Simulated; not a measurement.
**Si₃H₆ (singlet): geometry optimisation**

Where does this start of Si₃H₆ (singlet) end when it is relaxed?

Computed with an electronic-structure code, Gaussian basis. Level: RKS PBE0/def2-SVP.

**1. The system as given**

9 atoms, charge 0, spin multiplicity 1.

Atoms are counted from 1 here; the program's logs count them from 0.

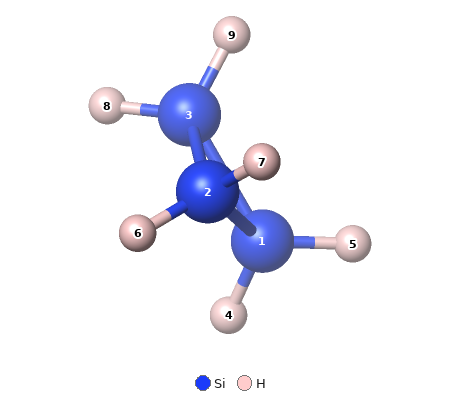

The starting geometry (silicon blue, hydrogen pink); atoms are numbered from 1 in the order of the file.

The start is a generated structure. Sticks and bond lists go by distance. 

**2. Relaxation**

Contents of in.yaml:

```yaml
crystal:
  periodic: [false, false, false]
  atoms:
    - {symbol: Si, position_ang: [-1.204670, -0.173890, -0.587280]}
    - {symbol: Si, position_ang: [0.907660, 0.834130, -0.553880]}
    - {symbol: Si, position_ang: [0.298790, -0.664230, 1.138350]}
    - {symbol: H, position_ang: [-1.566880, -1.169770, -1.600270]}
    - {symbol: H, position_ang: [-2.426920, 0.598680, -0.343050]}
    - {symbol: H, position_ang: [1.935900, 0.502400, -1.544600]}
    - {symbol: H, position_ang: [1.069060, 2.266830, -0.285830]}
    - {symbol: H, position_ang: [0.925930, -1.983370, 1.263940]}
    - {symbol: H, position_ang: [0.061140, -0.210780, 2.512620]}
basis:
  gaussian: {orbitals: def2-SVP}
hamiltonian: {xc: pbe0}
relax: {f_tol: 0.01, max_steps: 150}
```

Launch:

```
$ dft run in.yaml --threads 1 --pin off --events-out ev --progress --plain --max-ram 15360MiB --backend cuda --devices 0, --max-vram 18GiB
```

The log of the run:

```text
Functional definition: PBE0
  name "PBE0"
  cite "Adamo & Barone, J. Chem. Phys. 110, 6158 (1999) doi:10.1063/1.478522"
  cite "Perdew, Burke & Ernzerhof, Phys. Rev. Lett. 77, 3865 (1996) doi:10.1103/PhysRevLett.77.3865"
  parent pbe
  parameter a = 0.25
  parameter kappa = 0.804
  parameter beta = 0.06672455060314922
  exchange = (1 - a)*pbe_x(kappa = kappa, mu = beta*pi^2/3) + a*exact_x
  correlation = pbe_c(beta = beta)
847 factors; integrals over basis functions are off by at most 3.8e-4 eV
mean field evaluation 1: about -23711.3514 eV, gradient 8.4e0 eV
mean field evaluation 2: about -23711.6320 eV, gradient 3.0e0 eV
mean field evaluation 4: about -23711.6670 eV, gradient 2.0e-1 eV
mean field evaluation 8: about -23711.6660 eV, gradient 8.0e-4 eV
mean field -23711.66602661 eV, -871.3876541334 hartree, gradient 2.9e-5 eV, S^2 0.000000; 0 other end points of the search recorded, 0 dependent functions left out
the calculation of the forces begins
reference -23711.66605335 eV, -871.3876551162 hartree; 24, 24 occupied and 60, 60 virtual orbitals, 847 factors
relax step   1: F+E_penalty+E_count = -23711.66602661 eV  Δ(F+E_penalty+E_count) = +0.000e0 eV  max|allowed force component| = 5.041e-1 eV/Å  Δτ_max = 0.0000 Å  (20 SCF iters, accepted)
these checks for a lower state are left out or cut short: starts, cluster_reference, orbital_swaps, neighbouring_geometries, increment
847 factors; integrals over basis functions are off by at most 4.6e-4 eV
mean field evaluation 16: about -23711.7963 eV, gradient 1.8e-5 eV
mean field -23711.79627214 eV, -871.3924405682 hartree, gradient 2.1e-5 eV, S^2 0.000000; 0 other end points of the search recorded, 0 dependent functions left out
the calculation of the forces begins
reference -23711.79629899 eV, -871.3924415551 hartree; 24, 24 occupied and 60, 60 virtual orbitals, 847 factors
relax step   2: F+E_penalty+E_count = -23711.79627214 eV  Δ(F+E_penalty+E_count) = -1.302e-1 eV  max|allowed force component| = 3.607e-2 eV/Å  Δτ_max = 0.1180 Å  (22 SCF iters, accepted)
these checks for a lower state are left out or cut short: starts, cluster_reference, orbital_swaps, neighbouring_geometries, increment
847 factors; integrals over basis functions are off by at most 4.5e-4 eV
mean field -23711.79725719 eV, -871.3924767681 hartree, gradient 2.1e-5 eV, S^2 0.000000; 0 other end points of the search recorded, 0 dependent functions left out
the calculation of the forces begins
reference -23711.79728404 eV, -871.3924777552 hartree; 24, 24 occupied and 60, 60 virtual orbitals, 847 factors
relax step   3: F+E_penalty+E_count = -23711.79725719 eV  Δ(F+E_penalty+E_count) = -9.850e-4 eV  max|allowed force component| = 4.935e-3 eV/Å  Δτ_max = 0.0120 Å  (20 SCF iters, accepted)
847 factors; integrals over basis functions are off by at most 4.5e-4 eV
mean field evaluation 32: about -23711.7973 eV, gradient 1.5e-2 eV
mean field -23711.79725719 eV, -871.3924767681 hartree, gradient 2.1e-5 eV, S^2 0.000000; 1 other end points of the search recorded, 0 dependent functions left out
the calculation of the forces begins
reference -23711.79728404 eV, -871.3924777552 hartree; 24, 24 occupied and 60, 60 virtual orbitals, 847 factors
Total energy: -23711.79728404 eV, -871.3924777552 hartree
Atom 0 at    -1.203612    -0.172921    -0.586237 Å, force     0.004007     0.001541     0.002629 eV/Å
Atom 1 at     0.906349     0.833904    -0.552622 Å, force    -0.003906    -0.002288     0.002901 eV/Å
Atom 2 at     0.298087    -0.662683     1.137642 Å, force    -0.001588     0.003377    -0.003514 eV/Å
Atom 3 at    -1.473027    -1.221064    -1.611716 Å, force    -0.000023    -0.003982    -0.003393 eV/Å
Atom 4 at    -2.394037     0.667311    -0.270326 Å, force    -0.004219     0.002522     0.000657 eV/Å
Atom 5 at     1.917108     0.397497    -1.557936 Å, force     0.003373    -0.002574    -0.003472 eV/Å
Atom 6 at     0.993179     2.283609    -0.215388 Å, force     0.000673     0.004935     0.000543 eV/Å
Atom 7 at     0.939415    -2.008396     1.160192 Å, force     0.002374    -0.004667    -0.001057 eV/Å
Atom 8 at     0.016548    -0.117257     2.496389 Å, force    -0.000691     0.001136     0.004705 eV/Å
Dipole moment:     0.000262    -0.000545    -0.000394 e Å
```

Wall time 6.5 s (1 × NVIDIA H100 80GB HBM3 with 1 thread of AMD EPYC 7R13 (Zen 3), shared host); peak host memory 0.79 GiB.

The steps of the relaxation:

| step | energy from step 1 (eV) | largest force component (eV/Å) |
| --- | --- | --- |
| 1 | 0.0000 | 0.5041 |
| 2 | -0.1302 | 0.0361 |
| 3 | -0.1312 | 0.0049 |

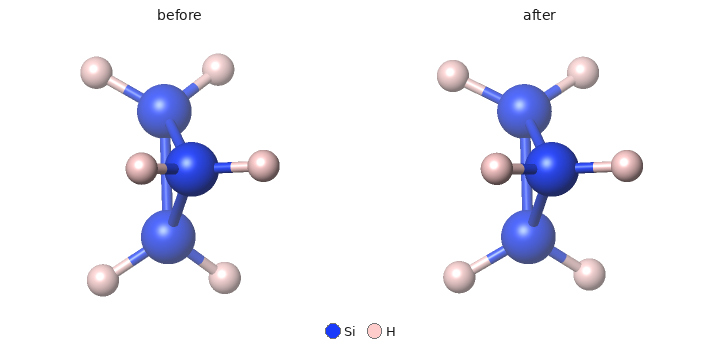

The geometry before (left) and after (right).

Bond lengths before and after, largest changes first:

```
   bond  before (Å)  after (Å)  change (Å)
 Si2–H6       1.466      1.491      +0.025
 Si1–H4       1.466      1.491      +0.025
 Si3–H8       1.466      1.491      +0.025
 Si1–H5       1.466      1.491      +0.025
 Si2–H7       1.466      1.491      +0.024
 Si3–H9       1.467      1.491      +0.024
Si2–Si3       2.341      2.338      -0.003
Si1–Si2       2.341      2.338      -0.003
```

Mulliken charges at the end point, from the report:

```csv
atom,value (e)
Si1,0.03
Si2,0.03
Si3,0.03
H4,-0.01
H5,-0.01
H6,-0.01
H7,-0.01
H8,-0.01
H9,-0.01
```

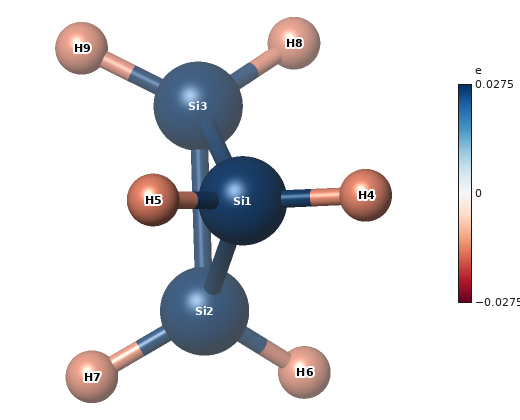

Mulliken charges at the end point, from the report, as colours on the atoms.

At the end: Bond lengths: Si1–Si2 2.338 Å, Si1–Si3 2.338 Å, Si1–H4 1.491 Å, Si1–H5 1.491 Å, Si2–Si3 2.338 Å, Si2–H6 1.491 Å, Si2–H7 1.491 Å, Si3–H8 1.491 Å, Si3–H9 1.491 Å. Angles: Si2–Si1–Si3 60.0°, Si2–Si1–H4 118.4°, Si2–Si1–H5 118.3°, Si3–Si1–H4 118.4°, Si3–Si1–H5 118.3°, H4–Si1–H5 113.4°, Si1–Si2–Si3 60.0°, Si1–Si2–H6 118.4°, Si1–Si2–H7 118.3°, Si3–Si2–H6 118.5°, Si3–Si2–H7 118.3°, H6–Si2–H7 113.4°, Si1–Si3–Si2 60.0°, Si1–Si3–H8 118.5°, Si1–Si3–H9 118.3°, Si2–Si3–H8 118.5°, Si2–Si3–H9 118.3°, H8–Si3–H9 113.4°.

**3. Outcome**

```
                  quantity           value
                     steps               3
             energy gained        0.131 eV
shift from the start (rms)         0.087 Å
              total energy  -23711.7973 eV
             dipole moment          0.00 D
```

**Reading.** The bonds of the start are those of the end. Si2–H6 went from 1.466 to 1.491 Å. No vibrations were run, so this is a stationary point, not a proven minimum, and this spin need not be the ground state's.
